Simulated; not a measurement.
# TlIr: a trial structure relaxed, part 2 of 4

Where does this trial cell of TlIr go when cell and atoms are let free?

DFT PBE, scalar-relativistic, plane waves, PAW. The steps go on from the part before.

## 3. Coarse relaxation

input.yaml

```yaml
crystal:
  lattice:
    - [3.14216143, 0.0, 0.0]
    - [0.0, 3.14216143, 0.0]
    - [0.0, 0.0, 4.49487198]
  atoms:
    - { symbol: Tl, position: [0.0, 0.0, 0.0] }
    - { symbol: Ir, position: [0.5, 0.5, 0.5] }
basis:
  ecutwfc: 420
kpoints:
  mp_grid: { grid: [6, 6, 4] }
hamiltonian:
  xc: pbe
scf:
  occupations: { method: gaussian, width: 0.1 }
  lower_state_search: "off"
output:
  forces: true
  stress: true
  eigenvalues: true
relax:
  adjacent_minimum: "off"
  f_tol: 0.04
  max_steps: 70
  cell: { stress_tol: 0.4 }
```

Command:

```bash
dft run input.yaml --threads 1 --pin off --max-ram 2560MiB --backend cpu --events-out ev --progress --plain --runs-dir out
```

Log:

```text
Warning: RAYON_NUM_THREADS=1 ignored (pool sized by the plan → 1); use --threads N
Engine: dft, x86_64-unknown-linux-gnu
Pseudopotentials: kind: paw
Pseudopotential: Tl, paw, valence charge 13, recommended cutoff 420 eV (normal), Tl.paw
Pseudopotential: Ir, paw, valence charge 17, recommended cutoff 420 eV (normal), Ir.paw
Functional definition: PBE
  parameter kappa = 0.804
  parameter beta = 0.06672455060314922
  exchange = pbe_x(kappa = kappa, mu = beta*pi^2/3)
  correlation = pbe_c(beta = beta)
Crystal: 2 atoms, lattice volume = 44.379 Å³
Basis set: ecut = 420 eV, 855 PW (Γ), exchange–correlation on 48×48×64 points (8 copies of the dense FFT grid, shifted against one another)
Bands: 19, of which v1, the nominal top of the filled ones, is band 15 counted from 1 (14 counted from 0)
Symmetry: 16 space group operations
Space group: P4/mmm (ITA 123), of the structure as read, at distance tolerance 3.5e-5 Å
k-points: 30 of 144
Non-local potential: Tl, projectors of the file, l = 0: 2, l = 1: 2, l = 2: 2, l = 3: 1
Non-local potential: Ir, projectors of the file, l = 0: 3, l = 1: 2, l = 2: 2, l = 3: 1
PAW form: soft (Blöchl's): semilocal exchange-correlation on the pseudo side does not see the compensation charge
PAW one-centre angular grid: Tl, 590 points (default); XC on 64 Gauss nodes
PAW one-centre angular grid: Ir, 590 points (default); XC on 64 Gauss nodes
Initial density: superposition of atomic densities (neutral atoms: chi_scale 0, normalization atom), corrected by the library's trained network
Initial wavefunctions: pseudopotential atomic-orbital guess
Functional: x = pbe(κ = 0.804, μ = 0.2195149727645171), c = pbe(β = 0.06672455060314922)
SCF iter   1: F=—  HF=-23377.606982 eV  |F-HF|=—  |Δ(HF+E_count)|=         —  Δρ=4.97e-3  dr2=2.78e-3  ethr=1.77e-3  ⟨swp⟩=5.0  Hψ=2355  notcnv=0
preconditioner: auto → Kerker (q_TF=auto, 2.556 Å⁻¹)  [metal: Δε(μ)=0.045 eV  Ē_g=10.584 eV  σ=0.100 eV  W_gap=0.25  n_scr=14 (ndim 8)  ℏωp=26.1 eV  f_vac=0.000  D(μ)=2.39/eV (n_scr^D=20)]
SCF iter   2: F=—  HF=-23377.608174 eV  |F-HF|=—  |Δ(HF+E_count)|=   1.19e-3  Δρ=2.35e-3  dr2=6.75e-4  ethr=9.25e-6  ⟨swp⟩=2.3  Hψ=1069  notcnv=0
SCF iter   3: F=—  HF=-23377.608243 eV  |F-HF|=—  |Δ(HF+E_count)|=   6.93e-5  Δρ=3.25e-4  dr2=2.83e-5  ethr=2.25e-6  ⟨swp⟩=2.1  Hψ=853  notcnv=0
SCF iter   4: F=—  HF=-23377.608241 eV  |F-HF|=—  |Δ(HF+E_count)|=   1.64e-6  Δρ=8.39e-5  dr2=2.70e-6  ethr=9.42e-8  ⟨swp⟩=2.3  Hψ=731  notcnv=0
SCF iter   5: F=—  HF=-23377.608241 eV  |F-HF|=—  |Δ(HF+E_count)|=   3.89e-8  Δρ=3.78e-5  dr2=7.78e-7  ethr=9.00e-9  ⟨swp⟩=2.1  Hψ=735  notcnv=0
SCF iter   6: F=—  HF=-23377.608241 eV  |F-HF|=—  |Δ(HF+E_count)|=   2.37e-8  Δρ=1.46e-5  dr2=1.13e-7  ethr=2.59e-9  ⟨swp⟩=1.1  Hψ=570  notcnv=0
SCF iter   7: F=-23377.608241 eV  HF=-23377.608241 eV  |F-HF|=2.30e-9  |Δ(HF+E_count)|=   3.33e-9  Δρ=3.28e-6  dr2=5.41e-9  ethr=3.33e-10  ⟨swp⟩=3.9  Hψ=1627  notcnv=0
SCF 1 converged in 7 iterations: F = -23377.608241 eV  dr2 = 5.41e-9
relax step   1: F+E_penalty+E_count = -23377.60824122 eV  Δ(F+E_penalty+E_count) = +0.000e0 eV  max|allowed force component| = 3.205e-30 eV/Å  Δτ_max = 0.0000 Å  P = -14.836 GPa  Ω = 44.379 Å³  (7 SCF iters, dr2 threshold 1.00e-7 eV, accepted)
Crystal: 2 atoms, lattice volume = 39.830 Å³
Basis set: ecut = 420 eV, 783 PW (Γ), exchange–correlation on 48×48×64 points (8 copies of the dense FFT grid, shifted against one another)
Initial density: handed on by an earlier stage of this run
Initial wavefunctions: those handed on with the density
iter 1 solved again at ethr=9.78e-5 eV; its pass at ethr=3.10e-3 eV (dr2=2.93e-2 eV) is discarded
SCF iter   1: F=—  HF=-23377.985971 eV  |F-HF|=—  |Δ(HF+E_count)|=         —  Δρ=7.62e-3  dr2=2.88e-2  ethr=9.78e-5  ⟨swp⟩=1.0  Hψ=3156  notcnv=0
preconditioner: auto → Kerker (q_TF=auto, 2.602 Å⁻¹)  [metal: Δε(μ)=0.027 eV  Ē_g=11.264 eV  σ=0.100 eV  W_gap=0.15  n_scr=14 (ndim 8)  ℏωp=27.6 eV  f_vac=0.000  D(μ)=3.22/eV (n_scr^D=36)]
SCF iter   2: F=—  HF=-23377.981820 eV  |F-HF|=—  |Δ(HF+E_count)|=   4.15e-3  Δρ=4.12e-3  dr2=1.02e-2  ethr=9.61e-5  ⟨swp⟩=1.0  Hψ=570  notcnv=0
SCF iter   3: F=—  HF=-23377.979658 eV  |F-HF|=—  |Δ(HF+E_count)|=   2.16e-3  Δρ=9.42e-4  dr2=8.06e-4  ethr=3.40e-5  ⟨swp⟩=1.1  Hψ=575  notcnv=0
SCF iter   4: F=—  HF=-23377.979511 eV  |F-HF|=—  |Δ(HF+E_count)|=   1.47e-4  Δρ=2.34e-4  dr2=2.13e-5  ethr=2.69e-6  ⟨swp⟩=1.7  Hψ=615  notcnv=0
SCF iter   5: F=—  HF=-23377.979496 eV  |F-HF|=—  |Δ(HF+E_count)|=   1.49e-5  Δρ=4.24e-5  dr2=8.87e-7  ethr=7.11e-8  ⟨swp⟩=2.1  Hψ=845  notcnv=0
SCF iter   6: F=-23377.979496 eV  HF=-23377.979496 eV  |F-HF|=4.59e-8  |Δ(HF+E_count)|=   1.50e-8  Δρ=1.72e-5  dr2=1.60e-7  ethr=6.67e-10  ⟨swp⟩=5.0  Hψ=2399  notcnv=0
SCF 2 converged in 6 iterations: F = -23377.979496 eV  dr2 = 1.60e-7
relax step   2: F+E_penalty+E_count = -23377.97949639 eV  Δ(F+E_penalty+E_count) = -3.713e-1 eV  max|allowed force component| = 2.935e-29 eV/Å  Δτ_max = 0.0000 Å  P = -8.197 GPa  Ω = 39.830 Å³  energy of the carried Pulay correction = +1.631e-3 eV  (6 SCF iters, dr2 threshold 2.00e-7 eV, accepted)
Crystal: 2 atoms, lattice volume = 37.194 Å³
Basis set: ecut = 420 eV, 733 PW (Γ), exchange–correlation on 48×48×64 points (8 copies of the dense FFT grid, shifted against one another)
iter 1 solved again at ethr=1.30e-4 eV; its pass at ethr=3.10e-3 eV (dr2=3.90e-2 eV) is discarded
SCF iter   1: F=—  HF=-23378.145759 eV  |F-HF|=—  |Δ(HF+E_count)|=         —  Δρ=8.22e-3  dr2=3.89e-2  ethr=1.30e-4  ⟨swp⟩=1.0  Hψ=3389  notcnv=0
preconditioner: auto → Kerker (q_TF=auto, 2.632 Å⁻¹)  [metal: Δε(μ)=0.086 eV  Ē_g=11.799 eV  σ=0.100 eV  W_gap=0.41  n_scr=14 (ndim 8)  ℏωp=28.6 eV  f_vac=0.000  D(μ)=1.32/eV (n_scr^D=6)]
SCF iter   2: F=—  HF=-23378.138593 eV  |F-HF|=—  |Δ(HF+E_count)|=   7.17e-3  Δρ=4.31e-3  dr2=7.09e-3  ethr=1.30e-4  ⟨swp⟩=1.1  Hψ=574  notcnv=0
SCF iter   3: F=—  HF=-23378.136785 eV  |F-HF|=—  |Δ(HF+E_count)|=   1.81e-3  Δρ=1.39e-3  dr2=1.16e-3  ethr=2.36e-5  ⟨swp⟩=1.1  Hψ=574  notcnv=0
SCF iter   4: F=—  HF=-23378.136459 eV  |F-HF|=—  |Δ(HF+E_count)|=   3.26e-4  Δρ=3.66e-4  dr2=4.24e-5  ethr=3.87e-6  ⟨swp⟩=1.7  Hψ=612  notcnv=0
SCF iter   5: F=—  HF=-23378.136443 eV  |F-HF|=—  |Δ(HF+E_count)|=   1.57e-5  Δρ=9.83e-5  dr2=5.78e-6  ethr=1.41e-7  ⟨swp⟩=2.1  Hψ=775  notcnv=0
SCF iter   6: F=—  HF=-23378.136442 eV  |F-HF|=—  |Δ(HF+E_count)|=   8.62e-7  Δρ=2.32e-5  dr2=2.78e-7  ethr=1.93e-8  ⟨swp⟩=2.2  Hψ=741  notcnv=0
SCF iter   7: F=-23378.136442 eV  HF=-23378.136442 eV  |F-HF|=2.96e-8  |Δ(HF+E_count)|=   3.45e-8  Δρ=8.35e-6  dr2=4.34e-8  ethr=6.67e-10  ⟨swp⟩=4.5  Hψ=2071  notcnv=0
SCF 3 converged in 7 iterations: F = -23378.136442 eV  dr2 = 4.34e-8
relax step   3: F+E_penalty+E_count = -23378.13644217 eV  Δ(F+E_penalty+E_count) = -1.569e-1 eV  max|allowed force component| = 9.466e-30 eV/Å  Δτ_max = 0.0000 Å  P = -1.129 GPa  Ω = 37.194 Å³  energy of the carried Pulay correction = +2.645e-3 eV  (7 SCF iters, dr2 threshold 2.00e-7 eV, accepted)
Crystal: 2 atoms, lattice volume = 36.260 Å³
Basis set: ecut = 420 eV, 717 PW (Γ), exchange–correlation on 48×48×64 points (8 copies of the dense FFT grid, shifted against one another)
iter 1 solved again at ethr=1.94e-5 eV; its pass at ethr=3.10e-3 eV (dr2=5.81e-3 eV) is discarded
SCF iter   1: F=—  HF=-23378.215073 eV  |F-HF|=—  |Δ(HF+E_count)|=         —  Δρ=3.66e-3  dr2=5.88e-3  ethr=1.94e-5  ⟨swp⟩=1.3  Hψ=3572  notcnv=0
preconditioner: auto → none  [insulator: Δε(μ)=0.243 eV  Ē_g=12.025 eV  σ=0.100 eV  W_gap=0.59  n_scr=14 (ndim 8)  ℏωp=28.9 eV  f_vac=0.000  D(μ)=0.93/eV (n_scr^D=6)  ε∞_Penn≈6.8]
SCF iter   2: F=—  HF=-23378.214160 eV  |F-HF|=—  |Δ(HF+E_count)|=   9.13e-4  Δρ=1.56e-3  dr2=7.28e-4  ethr=1.94e-5  ⟨swp⟩=1.1  Hψ=577  notcnv=0
SCF iter   3: F=—  HF=-23378.214075 eV  |F-HF|=—  |Δ(HF+E_count)|=   8.54e-5  Δρ=2.79e-4  dr2=3.20e-5  ethr=2.43e-6  ⟨swp⟩=1.2  Hψ=584  notcnv=0
SCF iter   4: F=—  HF=-23378.214056 eV  |F-HF|=—  |Δ(HF+E_count)|=   1.88e-5  Δρ=6.12e-5  dr2=7.46e-7  ethr=1.07e-7  ⟨swp⟩=2.0  Hψ=829  notcnv=0
iter 5 did not close the SCF: its close was put off for the readings that it lacked (scf_convergence_deferred on its scf_iter line)
SCF iter   5: F=-23378.214056 eV  HF=-23378.214056 eV  |F-HF|=6.79e-9  |Δ(HF+E_count)|=   1.71e-7  Δρ=1.38e-5  dr2=4.25e-8  ethr=2.49e-9  ⟨swp⟩=2.0  Hψ=848  notcnv=0
SCF iter   6: F=-23378.214056 eV  HF=-23378.214056 eV  |F-HF|=5.46e-11  |Δ(HF+E_count)|=   1.51e-8  Δρ=8.20e-7  dr2=8.26e-11  ethr=1.42e-10  ⟨swp⟩=2.0  Hψ=1807  notcnv=0
the search or the solves at the SCF's close seem to have found levels that the self-consistency loop had missed (the run counts 1). By its estimate they hold under 1e-12 electrons; where the run keeps them, the occupations were computed again with them
SCF 4 converged in 6 iterations: F = -23378.214056 eV  dr2 = 8.26e-11
relax step   4: F+E_penalty+E_count = -23378.21405599 eV  Δ(F+E_penalty+E_count) = -7.761e-2 eV  max|allowed force component| = 3.254e-30 eV/Å  Δτ_max = 0.0000 Å  P = +2.562 GPa  Ω = 36.260 Å³  energy of the carried Pulay correction = +2.997e-3 eV  (6 SCF iters, dr2 threshold 2.00e-7 eV, accepted)
Crystal: 2 atoms, lattice volume = 36.525 Å³
Basis set: ecut = 420 eV, 709 PW (Γ), exchange–correlation on 48×48×64 points (8 copies of the dense FFT grid, shifted against one another)
iter 1 solved again at ethr=2.75e-6 eV; its pass at ethr=3.10e-3 eV (dr2=8.26e-4 eV) is discarded
SCF iter   1: F=—  HF=-23378.235814 eV  |F-HF|=—  |Δ(HF+E_count)|=         —  Δρ=2.50e-3  dr2=1.02e-3  ethr=2.75e-6  ⟨swp⟩=2.1  Hψ=3610  notcnv=0
preconditioner: auto → none  [insulator: Δε(μ)=0.310 eV  Ē_g=11.948 eV  σ=0.100 eV  W_gap=0.52  n_scr=14 (ndim 8)  ℏωp=28.8 eV  f_vac=0.000  D(μ)=0.71/eV (n_scr^D=2)  ε∞_Penn≈6.8]
SCF iter   2: F=—  HF=-23378.235749 eV  |F-HF|=—  |Δ(HF+E_count)|=   6.54e-5  Δρ=1.11e-3  dr2=1.32e-4  ethr=2.75e-6  ⟨swp⟩=2.4  Hψ=866  notcnv=0
SCF iter   3: F=—  HF=-23378.235797 eV  |F-HF|=—  |Δ(HF+E_count)|=   4.81e-5  Δρ=2.43e-4  dr2=6.46e-6  ethr=4.41e-7  ⟨swp⟩=2.0  Hψ=731  notcnv=0
iter 4 did not close the SCF: its close was put off for the readings that it lacked (scf_convergence_deferred on its scf_iter line)
SCF iter   4: F=-23378.235802 eV  HF=-23378.235802 eV  |F-HF|=1.60e-8  |Δ(HF+E_count)|=   4.83e-6  Δρ=1.62e-5  dr2=5.67e-8  ethr=2.15e-8  ⟨swp⟩=2.1  Hψ=786  notcnv=0
iter 5 did not close the SCF: its close was put off for the readings that it lacked (scf_convergence_deferred on its scf_iter line)
SCF iter   5: F=-23378.235802 eV  HF=-23378.235802 eV  |F-HF|=2.66e-9  |Δ(HF+E_count)|=   2.74e-9  Δρ=4.46e-6  dr2=4.73e-9  ethr=1.89e-10  ⟨swp⟩=2.0  Hψ=985  notcnv=0
SCF iter   6: F=-23378.235802 eV  HF=-23378.235802 eV  |F-HF|=4.00e-11  |Δ(HF+E_count)|=  9.79e-10  Δρ=9.85e-7  dr2=1.76e-10  ethr=1.58e-11  ⟨swp⟩=1.7  Hψ=1599  notcnv=0
SCF 5 converged in 6 iterations: F = -23378.235802 eV  dr2 = 1.76e-10
relax step   5: F+E_penalty+E_count = -23378.23580167 eV  Δ(F+E_penalty+E_count) = -2.175e-2 eV  max|allowed force component| = 3.353e-30 eV/Å  Δτ_max = 0.0000 Å  P = +1.486 GPa  Ω = 36.525 Å³  energy of the carried Pulay correction = +2.859e-3 eV  (6 SCF iters, dr2 threshold 2.00e-7 eV, accepted)
Crystal: 2 atoms, lattice volume = 36.897 Å³
iter 1 solved again at ethr=8.73e-7 eV; its pass at ethr=3.10e-3 eV (dr2=2.62e-4 eV) is discarded
SCF iter   1: F=—  HF=-23378.238435 eV  |F-HF|=—  |Δ(HF+E_count)|=         —  Δρ=7.62e-4  dr2=1.95e-4  ethr=8.73e-7  ⟨swp⟩=2.1  Hψ=3495  notcnv=0
preconditioner: auto → none  [insulator: Δε(μ)=0.240 eV  Ē_g=11.877 eV  σ=0.100 eV  W_gap=0.51  n_scr=14 (ndim 8)  ℏωp=28.7 eV  f_vac=0.000  D(μ)=0.68/eV (n_scr^D=2)  ε∞_Penn≈6.8]
SCF iter   2: F=—  HF=-23378.238375 eV  |F-HF|=—  |Δ(HF+E_count)|=   6.04e-5  Δρ=3.35e-4  dr2=2.47e-5  ethr=6.50e-7  ⟨swp⟩=2.3  Hψ=875  notcnv=0
SCF iter   3: F=—  HF=-23378.238371 eV  |F-HF|=—  |Δ(HF+E_count)|=   3.17e-6  Δρ=6.21e-5  dr2=8.55e-7  ethr=8.23e-8  ⟨swp⟩=1.9  Hψ=748  notcnv=0
iter 4 did not close the SCF: its close was put off for the readings that it lacked (scf_convergence_deferred on its scf_iter line)
SCF iter   4: F=-23378.238371 eV  HF=-23378.238371 eV  |F-HF|=5.14e-9  |Δ(HF+E_count)|=   1.01e-7  Δρ=1.24e-5  dr2=3.55e-8  ethr=2.85e-9  ⟨swp⟩=2.0  Hψ=824  notcnv=0
iter 5 did not close the SCF: its close was put off for the readings that it lacked (scf_convergence_deferred on its scf_iter line)
SCF iter   5: F=-23378.238371 eV  HF=-23378.238371 eV  |F-HF|=5.24e-10  |Δ(HF+E_count)|=   8.25e-9  Δρ=2.64e-6  dr2=1.32e-9  ethr=1.18e-10  ⟨swp⟩=2.0  Hψ=834  notcnv=0
SCF iter   6: F=-23378.238371 eV  HF=-23378.238371 eV  |F-HF|=3.64e-12  |Δ(HF+E_count)|=  8.99e-10  Δρ=2.86e-7  dr2=1.45e-11  ethr=4.39e-12  ⟨swp⟩=1.1  Hψ=1472  notcnv=0
SCF 6 converged in 6 iterations: F = -23378.238371 eV  dr2 = 1.45e-11
relax step   6: F+E_penalty+E_count = -23378.23837144 eV  Δ(F+E_penalty+E_count) = -2.570e-3 eV  max|allowed force component| = 3.254e-30 eV/Å  Δτ_max = 0.0000 Å  P = -0.114 GPa  Ω = 36.897 Å³  energy of the carried Pulay correction = +2.712e-3 eV  (6 SCF iters, dr2 threshold 2.00e-7 eV, accepted)
Basis set: ecut = 420 eV, 717 PW (Γ), exchange–correlation on 48×48×50 points (8 copies of the dense FFT grid, shifted against one another)
Initial wavefunctions: pseudopotential atomic-orbital guess (no wavefunctions were taken with the density)
iter 1 solved again at ethr=4.68e-8 eV; its pass at ethr=3.10e-3 eV (dr2=1.41e-5 eV) is discarded
SCF iter   1: F=—  HF=-23378.236333 eV  |F-HF|=—  |Δ(HF+E_count)|=         —  Δρ=3.66e-4  dr2=6.79e-6  ethr=4.68e-8  ⟨swp⟩=3.0  Hψ=3958  notcnv=0
preconditioner: auto → none  [insulator: Δε(μ)=0.250 eV  Ē_g=11.873 eV  σ=0.100 eV  W_gap=0.52  n_scr=14 (ndim 8)  ℏωp=28.7 eV  f_vac=0.000  D(μ)=0.69/eV (n_scr^D=2)  ε∞_Penn≈6.8]
SCF iter   2: F=—  HF=-23378.236349 eV  |F-HF|=—  |Δ(HF+E_count)|=   1.57e-5  Δρ=1.74e-4  dr2=1.35e-6  ethr=2.26e-8  ⟨swp⟩=2.0  Hψ=1021  notcnv=0
SCF iter   3: F=—  HF=-23378.236356 eV  |F-HF|=—  |Δ(HF+E_count)|=   7.13e-6  Δρ=2.18e-5  dr2=4.03e-8  ethr=4.50e-9  ⟨swp⟩=2.0  Hψ=984  notcnv=0
SCF iter   4: F=—  HF=-23378.236356 eV  |F-HF|=—  |Δ(HF+E_count)|=   4.01e-8  Δρ=4.87e-6  dr2=3.10e-9  ethr=1.34e-10  ⟨swp⟩=2.1  Hψ=901  notcnv=0
iter 5 did not close the SCF: its close was put off for the readings that it lacked (scf_convergence_deferred on its scf_iter line)
SCF iter   5: F=-23378.236356 eV  HF=-23378.236356 eV  |F-HF|=6.18e-11  |Δ(HF+E_count)|=   2.44e-9  Δρ=9.03e-7  dr2=7.61e-11  ethr=1.03e-11  ⟨swp⟩=2.5  Hψ=840  notcnv=0
SCF iter   6: F=-23378.236356 eV  HF=-23378.236356 eV  |F-HF|=7.28e-12  |Δ(HF+E_count)|=  8.00e-11  Δρ=6.50e-8  dr2=8.02e-13  ethr=1.00e-12  ⟨swp⟩=2.0  Hψ=1711  notcnv=0
SCF 7 converged in 6 iterations: F = -23378.236356 eV  dr2 = 8.02e-13
relax step   7: F+E_penalty+E_count = -23378.23635610 eV  Δ(F+E_penalty+E_count) = +2.015e-3 eV  max|allowed force component| = 3.254e-30 eV/Å  Δτ_max = 0.0000 Å  P = -0.124 GPa  Ω = 36.897 Å³  stress off target by 2.22e-1 GPa  SCF on the basis re-selected at this cell (its energy is not comparable with the rows above)  (6 SCF iters)
basis re-selected at this cell: Δ(F+E_penalty+E_count) = +2.015e-3 eV, ΔP = -0.010 GPa vs the last step (what re-selecting the basis moved, of the pressure what is left beyond the Pulay correction that the steps carried, after the strain that the cell walked since its last selection, with what the two solves' SCF thresholds leave and, on support functions, any second-order correction that the steps lacked; it is no measure of the basis error at this ecutwfc). The dense FFT grid was sized anew with the basis: this SCF ran on 24×24×25 points, the steps before it on 24×24×32, so part of this shift can come from that change (see relax.cell in the input reference). This SCF's stress stands 2.22e-1 GPa from its target on what of the cell is left free (relax.cell.stress_tol is 4.00e-1 GPa) and its largest allowed force component is 3.25e-30 eV/Å (relax.f_tol is 4.00e-2 eV/Å): within both
SCF converged after 6 iterations
Free energy (F): -23378.236356 eV
Harris-Foulkes:  -23378.236356 eV  (|F-HF|=7.28e-12)
Internal energy: -23378.232905 eV  (E = F + TS)
E sigma→0 (E₀):  -23378.234631 eV
Entropy (-TS):   -0.003451 eV (-1.725 meV/atom)
Fermi energy:    17.805325 eV
--- Per-component energies (eV) ---
  E_band       = -87.049501
  E_kinetic    = 964.589225
  E_local      = -2047.932444  (includes V_loc(G=0)·N_el)
  E_nonlocal   = 391.445354
  E_hartree    = 779.833214
  E_xc         = -496.707284
  E_vxc        = -440.193245  (∫ρ·V_xc dr)
  E_paw        = -19394.119030  (= ΣΔE_a)
  E_vpaw       = -514.624885  (= ΣTr[D̂ρ^β])
  E_aug_tail   = 0.000098  (compensation charges beyond the density's cutoff)
  E_ewald      = -3575.342038
  E_smearing   = -0.003451  (= −TS)
  E_closure    = 0.000000  (closes the sum)
  Σ components = -23378.236356   (vs F -23378.236356, Δ=0.00e0)
--- Forces (eV/Å), atoms counted from 1 ---
  atom   1  Tl    -0.00000000     0.00000000     0.00000000
  atom   2  Ir     0.00000000    -0.00000000     0.00000000
  max |Σ_I F_I| component: 6.11e-30 eV/Å
--- Stress (GPa, compression-positive) ---
       -0.074460       0.000000       0.000000
        0.000000      -0.074460       0.000000
        0.000000       0.000000      -0.221787
  P = ⅓ Tr σ = -0.1236 GPa (-1.236 kbar)
--- Band table (eV; the first three rows and the last of 30) ---
  k-point 0: bands = ["-73.3510", "-30.2690", "-30.2690", "-30.2458", "5.6212", "5.8684", "6.5822", "6.5822", "6.7626", "6.8308", "14.7625", "15.0923", "17.2630", "17.2630", "17.6530", "19.4013", "23.6817", "23.7904", "23.7904"]
  k-point 1: bands = ["-73.3509", "-30.2689", "-30.2689", "-30.2515", "5.6600", "5.9835", "6.5838", "6.5838", "6.7779", "7.7019", "13.8914", "14.6325", "16.6629", "16.6629", "17.2019", "17.5843", "25.5993", "25.5993", "27.9320"]
  k-point 2: bands = ["-73.3509", "-30.2687", "-30.2687", "-30.2573", "5.6997", "6.1005", "6.5856", "6.5856", "6.7934", "9.5891", "11.1331", "14.5033", "16.1909", "16.1909", "16.8564", "17.5161", "28.9552", "28.9552", "29.1638"]
  k-point 29: bands = ["-73.3457", "-30.3471", "-30.3471", "-30.2408", "5.8925", "6.1398", "6.1398", "6.9086", "7.1841", "13.4830", "13.6372", "13.6372", "15.9825", "17.4161", "18.5535", "22.2278", "22.5296", "22.5296", "23.0259"]
--- Relaxed structure (6 steps of the walk, 6 accepted, 1 SCFs on fresh bases) ---
  F+E_penalty+E_count = -23378.23635610 eV   max|allowed force component| = 3.254e-30 eV/Å   (the final SCF, on the basis selected at the relaxed cell)
  cell:  # Å, volume = 36.8973 Å³
    - [3.141538285066907, -1.495611953205848e-33, 0.0]
    - [-1.3246848728394653e-33, 3.141538285066907, 0.0]
    - [0.0, 0.0, 3.7386047136279728]
  atoms:
    - { symbol: Tl, position: [-5.363151253940608e-35, -7.182791857956172e-36, 0.0] }
    - { symbol: Ir, position: [0.5, 0.5, 0.5] }
```

It took 16 s on 1 thread of Intel Xeon Platinum 8259CL at 2.50GHz (Skylake/Cascade Lake), shared host; peak memory 0.4 GiB.

The steps of the relaxation:

| step | energy from step 1 (eV/cell) | largest force component (eV/Å) | pressure (GPa) | volume (Å³) |
| --- | --- | --- | --- | --- |
| 1 | 0.0000 | 0.0000 | -14.84 | 44.38 |
| 2 | -0.3713 | 0.0000 | -8.20 | 39.83 |
| 3 | -0.5282 | 0.0000 | -1.13 | 37.19 |
| 4 | -0.6058 | 0.0000 | 2.56 | 36.26 |
| 5 | -0.6276 | 0.0000 | 1.49 | 36.52 |
| 6 | -0.6301 | 0.0000 | -0.11 | 36.90 |
| 7 | -0.6281 | 0.0000 | -0.12 | 36.90 |

Step 1 is the start. Step 7 repeats the geometry before it on a plane-wave basis chosen anew for that cell, so its energy need not be comparable with the rows above.

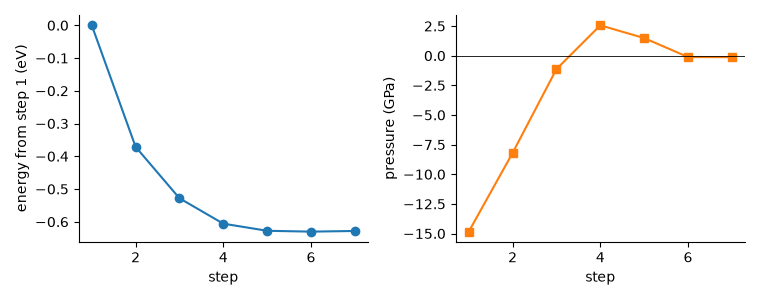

Energy and pressure along the relaxation.

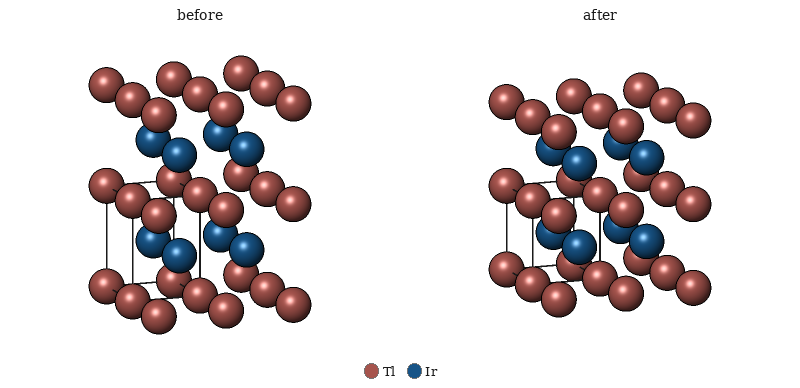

The structure before (left) and after (right) the relaxation, drawn at the same scale.

|  | before | after | change |
| --- | --- | --- | --- |
| a (Å) | 3.142 | 3.142 | 0.0 % |
| b (Å) | 3.142 | 3.142 | 0.0 % |
| c (Å) | 4.495 | 3.739 | -16.8 % |
| volume (Å³/atom) | 22.19 | 18.45 | -16.9 % |
| shortest distance (Å) | 3.142 | 2.903 | -7.6 % |
| space group (0.01 Å) | P4/mmm | P4/mmm | same |

The run keeps the 16 symmetry operations of the start, so it could not have lowered the symmetry.

[end of part 2 of 4]
